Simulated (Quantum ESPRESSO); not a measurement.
# CdBr₂: zone-centre modes as displacements

CdBr₂ (space group R3̄m, No. 166); a = 3.917 Å and c = 18.284 Å. The arrows show how the atoms move in three of the vibrations at the zone centre; half a period later all arrows turn round. Modes computed with LDA in Quantum ESPRESSO (a plane-wave cutoff of 544 eV and 6 × 6 × 6 k-points), at the computed lattice constants.

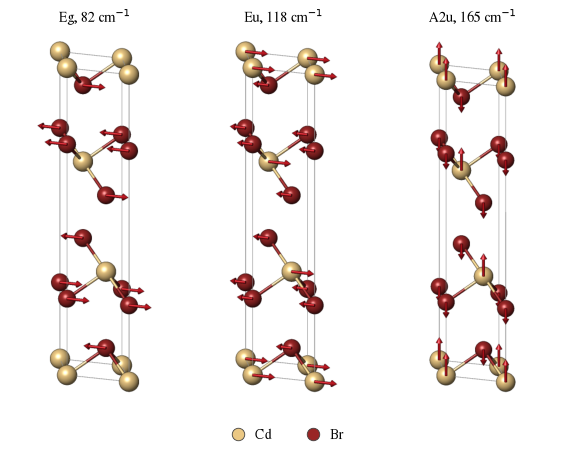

- The Eg mode at 82 cm⁻¹ is twofold, so the motion can also point elsewhere; in it only Br atoms move. It absorbs no infrared light.
- The Eu mode at 118 cm⁻¹ is twofold, so the motion can also point elsewhere; in it Cd has 59 % of the kinetic energy. It absorbs infrared light.
- The A2u mode at 165 cm⁻¹: Cd has 59 % of the kinetic energy. It absorbs infrared light.
- The electric field that a polar vibration sets up near the zone centre splits off a longitudinal mode at a higher frequency, which isn't drawn here.

Wall times in the study that this comes from, which may hold more runs than are used here (LDA, CdBr2, 3 atoms, k-mesh 6×6×6, cutoff 40 Ry), on shared hosts:

| program | run | hardware | wall time |
| --- | --- | --- | --- |
| Quantum ESPRESSO's pw.x | SCF | 4 MPI ranks of Arm Neoverse V1 | 19 s |
| Quantum ESPRESSO's ph.x | phonons by linear response | 4 MPI ranks of Arm Neoverse V1 | 7.7 min |
| Quantum ESPRESSO's dynmat.x | zone-centre modes, IR and Raman | 1 thread of Arm Neoverse V1 | 0.48 s |

Each time is that of one step. Some steps read the files of earlier runs, which need not all be listed here.

[This study's Quantum ESPRESSO runs used version 7.5.]
